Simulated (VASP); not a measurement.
# P on the B site in a supercell of LaB6, part 4 of 4

Wanted: what P on the B site costs in LaB6 and how the lattice relaxes round it. The start is a cell from a database of measured crystal structures.

VASP 6.6.1, plane waves and PAW; the level of theory is named at each step.

So far. Step 6 (Reference La): The run ended after 8 ionic steps, 0.013 eV below its first step, once forces and stress met EDIFFG = -0.02. Step 6 (Reference La): Energy at zero smearing: -59.40298 eV.

### Step 7. The defect cell

This step: r2SCAN; plane waves and PAW (La, P, B) (VASP 6.6.1).

System of this step: La4B23P. The cell holds 28 atoms: 4 La, 1 P and 23 B. Cell: a = 7.193 Å, b = 7.193 Å, c = 7.193 Å, α = 109.5°, β = 109.5°, γ = 109.5°. It derives from LaB6. Nearest the centre at fractional (0.650, 0.650, 0.500): P5 at 0.00 Å, B10 at 1.66 Å, B21 at 1.76 Å, B13 at 1.76 Å, B17 at 1.76 Å, B25 at 1.76 Å, B9 at 2.49 Å, La4 at 3.05 Å.

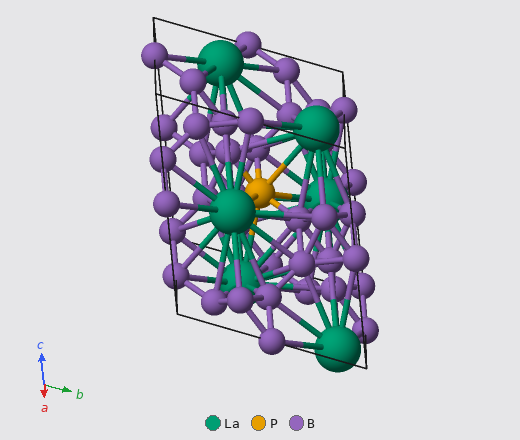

The cell of this step (lanthanum teal, phosphorus orange, boron purple). Some periodic images of atoms are drawn too.

The host is treated as a metal, since its gap is under 0.3 eV or closed. The run keeps 8 symmetry operations, which cuts the number of k-points but bars distortions that break them. The atoms relax at the host's fixed cell.

INCAR reads:

```
SYSTEM = La4B23P
PREC = Normal
ENCUT = 320
EDIFF = 1E-05
NELM = 120
ISMEAR = 1
SIGMA = 0.2
LREAL = Auto
ALGO = Normal
METAGGA = R2SCAN
LASPH = .TRUE.
NBANDS = 80
LORBIT = 11
LWAVE = .FALSE.
LCHARG = .TRUE.
KPAR = 4
IBRION = 2
NSW = 50
ISIF = 2
EDIFFG = -0.03
POTIM = 0.4
MAXMIX = 40
ISYM = 2
```

POSCAR reads:

```
La4B23P
1.0
   -4.1530631986      4.1530631986      4.1530631986
    4.1530631986     -4.1530631986      4.1530631986
    4.1530631986      4.1530631986     -4.1530631986
La P B
4 1 23
Direct
    0.0000000000      0.0000000000      0.0000000000
    0.5000000000      0.5000000000      0.0000000000
    0.5000000000      0.0000000000      0.5000000000
    0.0000000000      0.5000000000      0.5000000000
    0.6500047200      0.6500047200      0.5000000000
    0.1500047200      0.1500047200      0.5000000000
    0.1500047200      0.6500047200      0.0000000000
    0.6500047200      0.1500047200      0.0000000000
    0.3499952800      0.3499952800      0.5000000000
    0.8499952800      0.8499952800      0.5000000000
    0.8499952800      0.3499952800      0.0000000000
    0.3499952800      0.8499952800      0.0000000000
    0.6500047200      0.5000000000      0.6500047200
    0.1500047200      0.0000000000      0.6500047200
    0.1500047200      0.5000000000      0.1500047200
    0.6500047200      0.0000000000      0.1500047200
    0.5000000000      0.6500047200      0.6500047200
    0.0000000000      0.1500047200      0.6500047200
    0.0000000000      0.6500047200      0.1500047200
    0.5000000000      0.1500047200      0.1500047200
    0.3499952800      0.5000000000      0.3499952800
    0.8499952800      0.0000000000      0.3499952800
    0.8499952800      0.5000000000      0.8499952800
    0.3499952800      0.0000000000      0.8499952800
    0.5000000000      0.3499952800      0.3499952800
    0.0000000000      0.8499952800      0.3499952800
    0.0000000000      0.3499952800      0.8499952800
    0.5000000000      0.8499952800      0.8499952800
```

KPOINTS reads:

```
Automatic mesh
0
Gamma
4 4 4
0 0 0
```

The projector-augmented-wave data sets are La, P and B (PBE family, release 64).

Launch:

```console
> mpirun -np 4 vasp_std
```

What it wrote:

```text
[banner, memory and clock lines left out]
running    4 mpi-ranks, on    1 nodes
 distrk:  each k-point on    1 cores,    4 groups
 distr:  one band on    1 cores,    1 groups

 POSCAR found type information on POSCAR LaP B
 POSCAR found :  3 types and      28 ions
 [... a notice as in an earlier step ...]

 LDA part: xc-table for (None), standard interpolation
 POSCAR, INCAR and KPOINTS ok, starting setup
 FFT: planning ... GRIDC
 FFT: planning ... GRID_SOFT
 FFT: planning ... GRID
 WAVECAR not read
 entering main loop
       N       E                     dE             d eps       ncg     rms          rms(c)
DAV:   1     0.996503703216E+03    0.99650E+03   -0.31014E+04  2088   0.132E+03
DAV:   2    -0.869976323125E+01   -0.10052E+04   -0.91592E+03  2504   0.350E+02
DAV:   3    -0.313543652215E+03   -0.30484E+03   -0.29487E+03  3120   0.179E+02
DAV:   4    -0.345367858884E+03   -0.31824E+02   -0.31154E+02  3592   0.844E+01
DAV:   5    -0.347751696023E+03   -0.23838E+01   -0.23545E+01  3936   0.237E+01    0.236E+01
DAV:   6    -0.310450254524E+03    0.37301E+02   -0.31866E+01  3336   0.231E+01    0.141E+01
DAV:   7    -0.309884702402E+03    0.56555E+00   -0.24250E+01  3432   0.169E+01    0.450E+00
DAV:   8    -0.310144961145E+03   -0.26026E+00   -0.11168E+01  3640   0.187E+01    0.356E+00
DAV:   9    -0.309809072836E+03    0.33589E+00   -0.11035E+00  3728   0.575E+00    0.159E+00
DAV:  10    -0.309774793864E+03    0.34279E-01   -0.44287E-01  3696   0.298E+00    0.108E+00
DAV:  11    -0.309780392082E+03   -0.55982E-02   -0.60345E-02  3680   0.127E+00    0.341E-01
DAV:  12    -0.309783491657E+03   -0.30996E-02   -0.40585E-02  3592   0.697E-01    0.206E-01
DAV:  13    -0.309781137873E+03    0.23538E-02   -0.12767E-02  3944   0.625E-01    0.960E-02
DAV:  14    -0.309781015966E+03    0.12191E-03   -0.26294E-03  3960   0.249E-01    0.211E-02
DAV:  15    -0.309781023403E+03   -0.74366E-05   -0.28442E-04  3808   0.975E-02    0.140E-02
DAV:  16    -0.309781025792E+03   -0.23891E-05   -0.34426E-05  2456   0.351E-02
   1 F= -.30978103E+03 E0= -.30978020E+03  d E =-.309781E+03
 curvature:   0.00 expect dE= 0.000E+00 dE for cont linesearch  0.000E+00
 trial: gam= 0.00000 g(F)=  0.432E+01 g(S)=  0.000E+00 ort = 0.000E+00 (trialstep = 0.100E+01)
 search vector abs. value=  0.432E+01
 bond charge predicted
       N       E                     dE             d eps       ncg     rms          rms(c)
DAV:   1    -0.309033692673E+03    0.74733E+00   -0.17324E+02  2112   0.398E+01    0.520E+00
DAV:   2    -0.310407606974E+03   -0.13739E+01   -0.14678E+01  3576   0.208E+01    0.416E+00
DAV:   3    -0.310147797978E+03    0.25981E+00   -0.15453E+00  3624   0.585E+00    0.284E+00
DAV:   4    -0.310118301109E+03    0.29497E-01   -0.31316E-01  3584   0.226E+00    0.128E+00
DAV:   5    -0.310122450689E+03   -0.41496E-02   -0.75161E-02  3488   0.124E+00    0.487E-01
DAV:   6    -0.310116310714E+03    0.61400E-02   -0.32552E-02  3760   0.780E-01    0.250E-01
DAV:   7    -0.310116575750E+03   -0.26504E-03   -0.71415E-03  3864   0.424E-01    0.137E-01
DAV:   8    -0.310116750173E+03   -0.17442E-03   -0.28743E-03  3640   0.207E-01    0.506E-02
DAV:   9    -0.310116641304E+03    0.10887E-03   -0.77923E-04  3712   0.145E-01    0.425E-02
DAV:  10    -0.310116647381E+03   -0.60763E-05   -0.19028E-04  3768   0.674E-02    0.132E-02
DAV:  11    -0.310116651585E+03   -0.42040E-05   -0.13810E-05  2080   0.261E-02
   2 F= -.31011665E+03 E0= -.31011412E+03  d E =-.335626E+00
[... from here on, the cycles between the ionic steps are left out ...]
   3 F= -.31081776E+03 E0= -.31081623E+03  d E =-.103673E+01
   4 F= -.31088009E+03 E0= -.31087887E+03  d E =-.623350E-01
   5 F= -.31102794E+03 E0= -.31102653E+03  d E =-.210179E+00
   6 F= -.31113516E+03 E0= -.31113360E+03  d E =-.107221E+00
   7 F= -.31113518E+03 E0= -.31113363E+03  d E =-.107246E+00
   8 F= -.31117820E+03 E0= -.31117680E+03  d E =-.430182E-01
   9 F= -.31117822E+03 E0= -.31117682E+03  d E =-.430354E-01
  10 F= -.31118086E+03 E0= -.31117959E+03  d E =-.263585E-02
  11 F= -.31118258E+03 E0= -.31118126E+03  d E =-.435824E-02
  12 F= -.31118419E+03 E0= -.31118293E+03  d E =-.161180E-02
  13 F= -.31118419E+03 E0= -.31118294E+03  d E =-.161194E-02
  14 F= -.31118506E+03 E0= -.31118382E+03  d E =-.875444E-03
  15 F= -.31118509E+03 E0= -.31118384E+03  d E =-.896942E-03
  16 F= -.31118511E+03 E0= -.31118387E+03  d E =-.922639E-03
  17 F= -.31118531E+03 E0= -.31118409E+03  d E =-.196541E-03
  18 F= -.31118531E+03 E0= -.31118408E+03  d E =-.197399E-03
 curvature:  -0.52 expect dE=-0.113E-03 dE for cont linesearch -0.573E-07
 trial: gam= 0.51549 g(F)=  0.218E-03 g(S)=  0.000E+00 ort = 0.939E-05 (trialstep = 0.782E+00)
 search vector abs. value=  0.439E-03
 bond charge predicted
       N       E                     dE             d eps       ncg     rms          rms(c)
DAV:   1    -0.311185351983E+03   -0.39744E-04   -0.88611E-03  2256   0.319E-01    0.318E-02
DAV:   2    -0.311185400940E+03   -0.48957E-04   -0.51429E-04  3536   0.137E-01    0.243E-02
DAV:   3    -0.311185388597E+03    0.12344E-04   -0.38557E-05  2568   0.375E-02    0.198E-02
DAV:   4    -0.311185383532E+03    0.50642E-05   -0.81773E-06  1560   0.258E-02
  19 F= -.31118538E+03 E0= -.31118416E+03  d E =-.739767E-04
 trial-energy change:   -0.000074  1 .order   -0.000087   -0.000175    0.000000
 step:   0.7807(harm=  0.7807)  dis= 0.00071  next Energy=  -311.185397 (dE=-0.871E-04)
 reached required accuracy - stopping structural energy minimisation
```

Elapsed: 7.3 min, on 4 MPI ranks of Intel Xeon 6975P-C (Granite Rapids), shared host; peak memory 1.1 GiB.

OUTCAR, selected parts (step 7):

```text
   k-points           NKPTS =     13   k-points in BZ     NKDIM =     13   number of bands    NBANDS=     80

   NELECT =     118.0000    total number of electrons

 E-fermi :   9.4145

 k-point     1 :       0.0000    0.0000    0.0000
  band No.  band energies     occupation
    ...
     55       6.8972      2.00000
     56       7.0453      2.00000
     57       8.9960      2.01172
     58       8.9960      2.01173
     59       9.0825      2.04065
     60      10.0420     -0.00008
     61      10.1477     -0.00000
     62      10.1477     -0.00000
     63      10.3147     -0.00000
     64      10.3147     -0.00000
    ...

  Total        5.4896449      5.4896449     13.2249682      0.0000000      0.0000000      0.0000000
  in kB       30.6965257     30.6965257     73.9502434      0.0000000      0.0000000      0.0000000
  external PRESSURE =      45.1144316 kB  Pullay stress =       0.0000000 kB

 POSITION                                       TOTAL-FORCE (eV/Angst)
 -----------------------------------------------------------------------------------
      0.02564      0.02564      0.00718        -0.002199     -0.002199     -0.003738
      4.12743      4.12743      0.00718         0.002199      0.002199     -0.003738
      0.02564      4.12743      0.00718        -0.002199      0.002199     -0.003738
      4.12743      0.02564      0.00718         0.002199     -0.002199     -0.003738
      2.07653      2.07653      3.39316         0.000000      0.000000      0.009436
      2.07653      2.07653     -0.79796        -0.000000      0.000000      0.012998
      6.22959      2.07653     -0.83536        -0.000000      0.000000     -0.004268
      2.07653      6.22959     -0.83536         0.000000      0.000000     -0.004268
      2.07653      2.07653      0.81269         0.000000      0.000000      0.005159
      2.07653      2.07653      5.14829        -0.000000      0.000000      0.024388
      2.07653      6.22959      0.82051         0.000000      0.000000     -0.019093
      2.07653     -2.07653      4.97358        -0.000000      0.000000     -0.019093
      2.07653      3.37496      1.96126         0.000000     -0.001040      0.003777
      2.07653      3.33792     -2.00609        -0.000000     -0.013346      0.001732
      2.07653     -0.84643      2.05260         0.000000      0.008303      0.005099
     -2.07653      3.32098      2.08302         0.000000      0.005029     -0.008185
      3.37496      2.07653      1.96126        -0.001040      0.000000      0.003777
      3.33792      2.07653     -2.00609        -0.013346      0.000000      0.001732
      3.32098     -2.07653      2.08302         0.005029      0.000000     -0.008185
     -0.84643      2.07653      2.05260         0.008303      0.000000      0.005099
      2.07653      0.77811      1.96126         0.000000      0.001040      0.003777
     -2.07653      4.96821      2.14698        -0.000000      0.013346      0.001732
      2.07653      4.99949      2.05260        -0.000000     -0.008303      0.005099
      2.07653      4.98515     -2.07005         0.000000     -0.005029     -0.008185
[...]
-----------------------------------------------------------------------------------
    total drift:                               -0.000025     -0.000025     -0.038113

  FREE ENERGIE OF THE ION-ELECTRON SYSTEM (eV)
  ---------------------------------------------------
  free  energy   TOTEN  =      -311.1853835325 eV

  energy  without entropy=     -311.1817052688  energy(sigma->0) =     -311.18415744

[... 5 parts as in an earlier step ...]

[... 12 further parts left out ...]
```

The steps of the relaxation:

```
step  energy less that of the first step (eV)  largest force (eV/Å)
   1                                   0.0000                4.7554
   2                                  -0.3356                6.1268
   3                                  -1.0367                2.7834
   4                                  -1.0991                4.1033
   5                                  -1.2469                1.2915
   6                                  -1.3541                0.5625
   7                                  -1.3542                0.5738
   8                                  -1.3972                0.2790
   9                                  -1.3972                0.2836
  10                                  -1.3998                0.4555
  11                                  -1.4016                0.1896
  12                                  -1.4032                0.0533
  13                                  -1.4032                0.0535
  14                                  -1.4040                0.0331
  15                                  -1.4041                0.0355
  16                                  -1.4041                0.0414
  17                                  -1.4043                0.0536
  18                                  -1.4043                0.0386
  19                                  -1.4044                0.0244
```

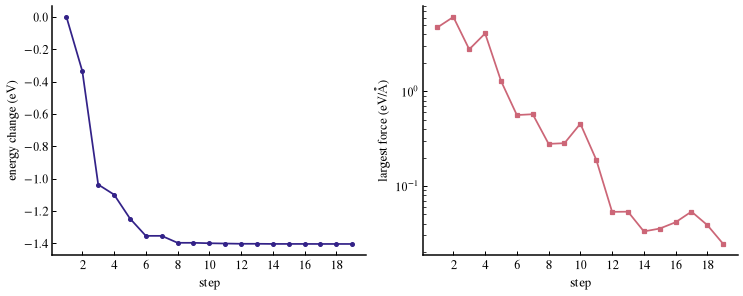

Energy and largest force along the relaxation.

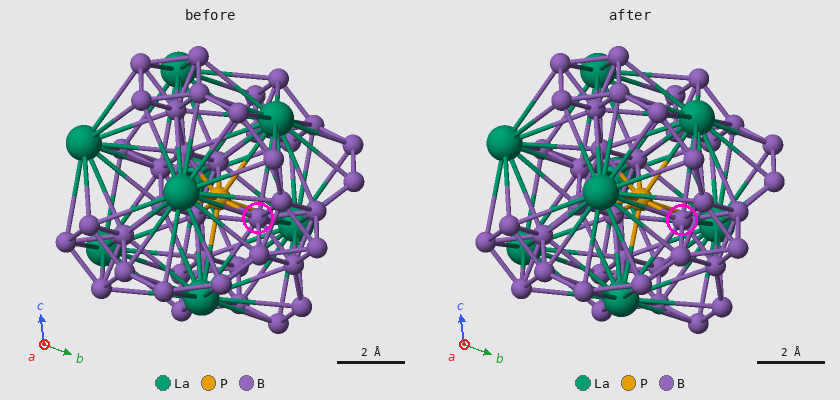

Before and after: the atoms that start within 5 Å of the centre. B10, which moves most, is ringed if it is among them.

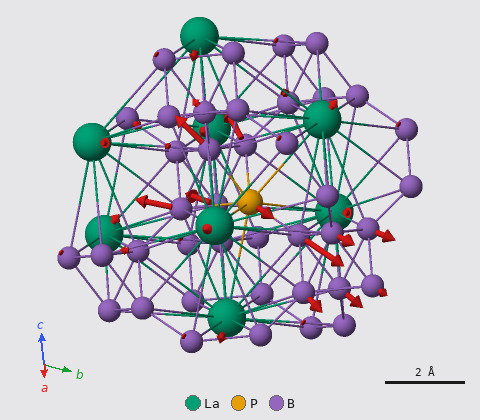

Displacements in the relaxation near the centre, exaggerated; the longest in the cell stands for 0.16 Å.

The atoms that moved most (Å):

```
atom      dx      dy      dz  length
 B10   0.000   0.000   0.165   0.165
 B13   0.000   0.052  -0.115   0.127
 B17   0.052   0.000  -0.115   0.127
 B21   0.000  -0.052  -0.115   0.127
 B25  -0.052   0.000  -0.115   0.127
 B22   0.000  -0.015   0.070   0.072
 B26  -0.015   0.000   0.070   0.072
 B18   0.015   0.000   0.070   0.072
```

The relaxed structure:

```xyz
28
Lattice="-4.1531 4.1531 4.1531 4.1531 -4.1531 4.1531 4.1531 4.1531 -4.1531" Properties=species:S:1:pos:R:3 pbc="T T T"
La    0.0256    0.0256    0.0072
La   -0.0256   -0.0256    4.1602
La    0.0256    4.1274    0.0072
La    4.1274    0.0256    0.0072
P     2.0765    2.0765    3.3932
B     2.0765    2.0765   -0.7980
B     2.0765   -2.0765    3.3177
B    -2.0765    2.0765    3.3177
B     2.0765    2.0765    0.8127
B     2.0765    2.0765    5.1483
B    -2.0765    2.0765    4.9736
B     2.0765   -2.0765    4.9736
B     2.0765    3.3750    1.9613
B     2.0765    3.3379   -2.0061
B     2.0765   -0.8464    2.0526
B    -2.0765    3.3210    2.0830
B     3.3750    2.0765    1.9613
B     3.3379    2.0765   -2.0061
B     3.3210   -2.0765    2.0830
B    -0.8464    2.0765    2.0526
B     2.0765    0.7781    1.9613
B    -2.0765    4.9682    2.1470
B     2.0765    4.9995    2.0526
B     2.0765    4.9851   -2.0700
B     0.7781    2.0765    1.9613
B     4.9682   -2.0765    2.1470
B     4.9851    2.0765   -2.0700
B     4.9995    2.0765    2.0526
```

Numbers from this step:

| Quantity | Value |
| --- | --- |
| electronic cycles | 116 |
| electrons | 118 |
| free energy (TOTEN) | -311.1854 eV |
| energy at zero smearing | -311.1842 eV |
| Fermi energy | 9.415 eV |

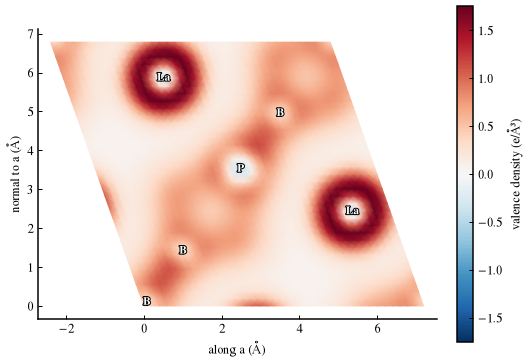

Valence density in the ab plane at fractional z = 0.500, through the centre, with atoms of La and P and B within 0.45 Å of it. It is the smooth field of the valence electrons, not physical close to the nuclei.

The run ended after 19 ionic steps, 1.404 eV below its first step, once the forces on the free atoms met EDIFFG = -0.03.

The 5 first neighbours (B) lie 1.74 Å from the site on average (1.66 to 1.76) in the perfect crystal and 1.90 Å on average after the relaxation (+8.9 %, spread from 1.76 to 1.93 Å).

### Step 8. Putting the energies together

This step: point defect, r2SCAN; plane waves and PAW (VASP 6.6.1).

This step runs nothing: it gathers the runs above.

Numbers from this step:

- formation energy of the neutral defect: 2.993 eV
- host formation enthalpy: -0.6288 eV/atom

Formation energy:

```
formation energy (eV)  largest move (Å)
                2.993            0.1647
```

The formation energy is the energy of the relaxed defect cell less that of the perfect cell, with each removed atom booked to its reference and each added atom taken from it.

References, in eV an atom: P -8.979 (crystal Cmce), B -7.339 (crystal R-3m) and La -29.701 (crystal P6_3/mmc). They were run at the supercell's cutoff and functional, without U, and count each element from its own phase.

### Step 9. What came out

| Item | Value |
| --- | --- |
| formation energy at charge 0 | 2.993 eV |
| host formation enthalpy | -0.629 eV/atom |

In words: P on the B site costs 2.99 eV, with every exchanged atom at the energy of its element. The 5 first neighbours (B) lie 1.74 Å from the site on average (1.66 to 1.76) in the perfect crystal and 1.90 Å on average after the relaxation (+8.9 %, spread from 1.76 to 1.93 Å). With metallic smearing the value can move by tenths of an eV with the k mesh. The supercell of 28 atoms is small, so interactions between images remain.

[Lines on the potential files, build, host, timing and source positions are cut from VASP's logs without a mark.]

[Logs are printed without paths, hosts, clocks, repeated set-up lines and the standing remarks that a program may print on its own settings, such as how far it seeks lower states.]

[Hosts, paths, dates, database ids (printed as entryN), source tags and the programs' standing remarks are cut or masked in the printed files.]

[Runs that stopped without an error message from VASP are left out.]

[In band tables of VASP the shares of atoms and orbitals are scaled to a sum of 1 inside the atoms' spheres.]
